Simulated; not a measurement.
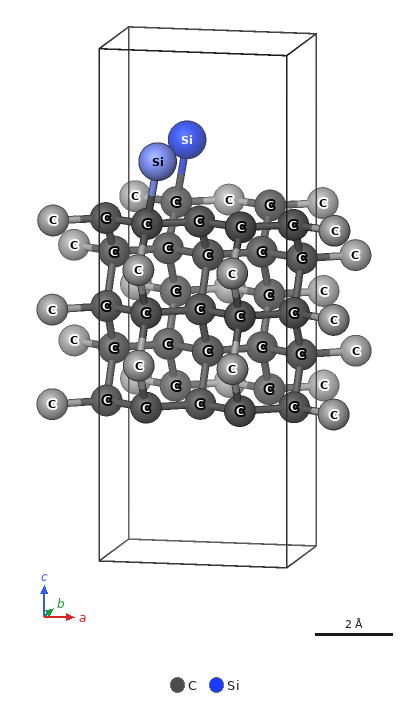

The structure as given in the input (ball-and-stick view of the cell of the calculation, with the vacuum cut short, seen slightly off an axis; neighbours outside the cell are drawn fainter). An atom can appear more than once, as a periodic image.

## Geometry relaxation of SiC20 (part 1 of 4)

- system: SiC20 (slab, 21 atoms in the cell)
- method: DFT PBE, scalar-relativistic, plane waves, PAW, PAW set soft_1, spin-polarised

The structure derives from an entry of the Crystallography Open Database. The input holds or restrains some coordinates. Forces given for the steps count only the free coordinates.

## Input
```yaml
crystal:
  lattice:
    - [5.0509324483, 0.0, 0.0]
    - [0.0, 3.5715485855, 0.0]
    - [0.0, 0.0, 20.3790411838]
  atoms:
    - { symbol: C, position: [0.25, 0.0, 0.1962800882] }
    - { symbol: C, position: [0.75, 0.0, 0.1962800882] }
    - { symbol: C, position: [0.0, 0.25, 0.1962800882] }
    - { symbol: C, position: [0.5, 0.25, 0.1962800882] }
    - { symbol: C, position: [0.0, 0.5, 0.2582424298] }
    - { symbol: C, position: [0.5, 0.5, 0.2582424298] }
    - { symbol: C, position: [0.25, 0.75, 0.2582424298] }
    - { symbol: C, position: [0.75, 0.75, 0.2582424298] }
    - { symbol: C, position: [0.25, 0.0024640196, 0.3199149154] }
    - { symbol: C, position: [0.75, 0.0024640196, 0.3199149154] }
    - { symbol: C, position: [0.0, 0.2475359804, 0.3199149154] }
    - { symbol: C, position: [0.5, 0.2475359804, 0.3199149154] }
    - { symbol: C, position: [0.0, 0.5097084332, 0.3835991953] }
    - { symbol: C, position: [0.5, 0.5097084332, 0.3835991953] }
    - { symbol: C, position: [0.25, 0.7402915668, 0.3835991953] }
    - { symbol: C, position: [0.75, 0.7402915668, 0.3835991953] }
    - { symbol: C, position: [0.25, 0.029493191, 0.4356947466] }
    - { symbol: C, position: [0.75, 0.029493191, 0.4356947466] }
    - { symbol: C, position: [0.0, 0.220506809, 0.4356947466] }
    - { symbol: C, position: [0.5, 0.220506809, 0.4356947466] }
    - { symbol: Si, position: [0.3333333333, 0.8628265243, 0.5226157306], spin: 2.0 }
basis:
  ecutwfc: 420
kpoints:
  mp_grid: { grid: [5, 8, 1] }
hamiltonian:
  xc: pbe
  pseudopotentials: { kind: paw, paw: { folder: soft_1 } }
scf:
  occupations: { method: gaussian, width: 0.05 }
output:
  forces: true
  eigenvalues: true
  populations: true
  write_density: true
  write_potential: true
  elf: true
  volumetric_format: npy
magnetization:
  spin_polarized: true
relax:
  adjacent_minimum: "off"
  f_tol: 0.025
  max_steps: 16
  constraints:
    - { sites: [0, 1, 2, 3, 4, 5, 6, 7, 8, 9, 10, 11, 12, 13, 14, 15, 16, 17, 18, 19] }
    - { sites: [20], fix: xy }
efield:
  axis: 3
  dipole_correction: true
  ramp_width: 0.04
```

Hardware: 2 threads of AMD EPYC (Zen 5), 32 GiB of memory available, shared host.

Launch command:
```bash
dft run input.yaml --threads 2 --pin off --max-ram 6144MiB --backend cpu --events-out ev --progress --plain --runs-dir out
```

## Log
```
Engine: dft, x86_64-unknown-linux-gnu
Pseudopotentials: kind: paw
Pseudopotential: C, paw, valence charge 4, recommended cutoff 420 eV (normal), [file]
Pseudopotential: Si, paw, valence charge 4, recommended cutoff 420 eV (normal), [file]
Functional definition: PBE
  parameter kappa = 0.804
  parameter beta = 0.06672455060314922
  exchange = pbe_x(kappa = kappa, mu = beta*pi^2/3)
  correlation = pbe_c(beta = beta)
Crystal: 21 atoms, lattice volume = 367.631 Å³
Basis set: ecut = 420 eV, 7175 PW (Γ), exchange–correlation on 72×48×288 points (8 copies of the dense FFT grid, shifted against one another)
Bands: 64, of which v1, the nominal top of the filled ones, is band 42 counted from 1 (41 counted from 0)
Symmetry: 1 space group operations
k-points: 21 of 40 (time reversal used)
Non-local potential: C, projectors of the file, l = 0: 2, l = 1: 2, l = 2: 1
Non-local potential: Si, projectors of the file, l = 0: 2, l = 1: 2, l = 2: 1
PAW form: soft (Blöchl's): semilocal exchange-correlation on the pseudo side does not see the compensation charge
PAW one-centre angular grid: C, 110 points (default); XC on 64 Gauss nodes
PAW one-centre angular grid: Si, 110 points (default); XC on 64 Gauss nodes
Initial density: superposition of atomic densities (neutral atoms: chi_scale 0, normalization atom)
Starting moments: Σ|m| = 2 μB on 1 of 21 sites
Initial wavefunctions: pseudopotential atomic-orbital guess
Functional: x = pbe(κ = 0.804, μ = 0.2195149727645171), c = pbe(β = 0.06672455060314922)
```

Timing: the PBE relaxation behind this (21 atoms in its input) took 90 s (wall time) on 2 threads of AMD EPYC 9R45 (Zen 5). The machine was shared with other jobs. The program was a development build.
